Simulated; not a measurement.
# SiGe2N: from a guess to a relaxed structure

Where does this trial cell of SiGe2N go when cell and atoms are let free, and does the end survive a random kick?

Method: DFT PBE, scalar-relativistic, plane waves, PAW.

## 1. The starting structure

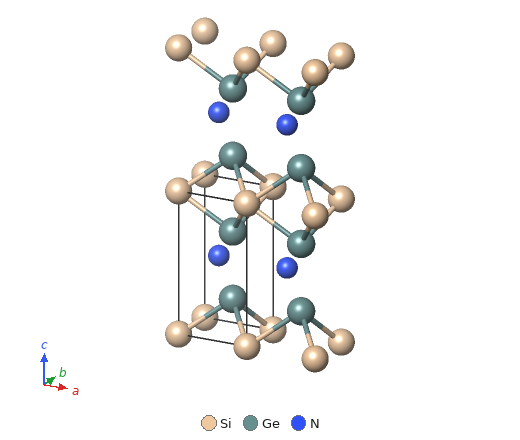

The starting structure, seen slightly off an axis (silicon light orange, germanium teal, nitrogen blue). 2×1×2 cells are drawn. Atoms on the faces are drawn again on the opposite ones.

As a file:

```
Si Ge N
1.0
     3.65467    0.00000    0.00000
    -1.82733    3.16504    0.00000
     0.00000    0.00000    5.45313
Si Ge N
1 2 1
Direct
  0.00000 0.00000 0.00000
  0.66667 0.33333 0.73526
  0.66667 0.33333 0.26474
  0.33333 0.66667 0.50000
```

The cell is invented: species swapped into a database cell of Mn2SbAs (P-6m2, No. 187), with Ge on the Mn sites, Si on the Sb sites and N on the As sites. The dimensions are guesses.

## 2. The guess as it stands, on a coarse mesh

File input.yaml:

```yaml
crystal:
  lattice:
    - [3.65466973, 0.0, 0.0]
    - [-1.82733486, 3.16503683, 0.0]
    - [0.0, 0.0, 5.45312718]
  atoms:
    - { symbol: Si, position: [0.0, 0.0, 0.0] }
    - { symbol: Ge, position: [0.66666667, 0.33333333, 0.73526126] }
    - { symbol: Ge, position: [0.66666667, 0.33333333, 0.26473874] }
    - { symbol: "N", position: [0.33333333, 0.66666667, 0.5] }
basis:
  ecutwfc: 420
kpoints:
  mp_grid: { grid: [6, 6, 4] }
hamiltonian:
  xc: pbe
scf:
  occupations: { method: gaussian, width: 0.1 }
  lower_state_search: "off"
output:
  forces: true
  stress: true
  eigenvalues: true
```

The run is started by

```
$ dft run input.yaml --threads 1 --pin off --max-ram 2560MiB --backend cpu --events-out ev --progress --plain --runs-dir out
```

The program printed, cut to the lines that bear on the results:

```text
Warning: RAYON_NUM_THREADS=1 ignored (pool sized by the plan → 1); use --threads N
[...]
Pseudopotentials: kind: paw
Pseudopotential: Si, paw, valence charge 4, recommended cutoff 420 eV (normal), Si.paw
Pseudopotential: Ge, paw, valence charge 14, recommended cutoff 420 eV (normal), Ge.paw
Pseudopotential: N, paw, valence charge 5, recommended cutoff 420 eV (normal), N.paw
Functional definition: PBE
[...]
Crystal: 4 atoms, lattice volume = 63.077 Å³
Basis set: ecut = 420 eV, 1183 PW (Γ), exchange–correlation on 50×50×80 points (8 copies of the dense FFT grid, shifted against one another)
Bands: 23, of which v1, the nominal top of the filled ones, is band 19 counted from 1 (18 counted from 0)
Symmetry: 12 space group operations
[...]
SCF converged after 8 iterations
Free energy (F): -9606.058852 eV
[...]
E sigma→0 (E₀):  -9606.048323 eV
Entropy (-TS):   -0.021057 eV (-5.264 meV/atom)
Fermi energy:    9.395758 eV
[...]
--- Forces (eV/Å), atoms counted from 1 ---
  atom   1  Si     0.00000000     0.00000000     0.00000000
  atom   2  Ge     0.00000000    -0.00000000    -0.39172095
  atom   3  Ge     0.00000000    -0.00000000     0.39172095
  atom   4  N     -0.00000000     0.00000000     0.00000000
[...]
--- Stress (GPa, compression-positive) ---
       -8.063036       0.000000      -0.000000
       -0.000000      -8.063036      -0.000000
       -0.000000      -0.000000      10.545220
  P = ⅓ Tr σ = -1.8603 GPa (-18.603 kbar)
--- Band table (eV; the first three rows and the last of 21) ---
[... band rows left out ...]
[...]
```

Run time: 2 s. Hardware: 1 thread of Intel Xeon 6975P-C (Granite Rapids), shared host; peak memory 0.37 GiB.

The probe gives pressure -1.9 GPa, largest force 0.39 eV/Å, gap on this mesh none (metal). The relaxation goes to the converged mesh at once.

[end of part 1 of 4]
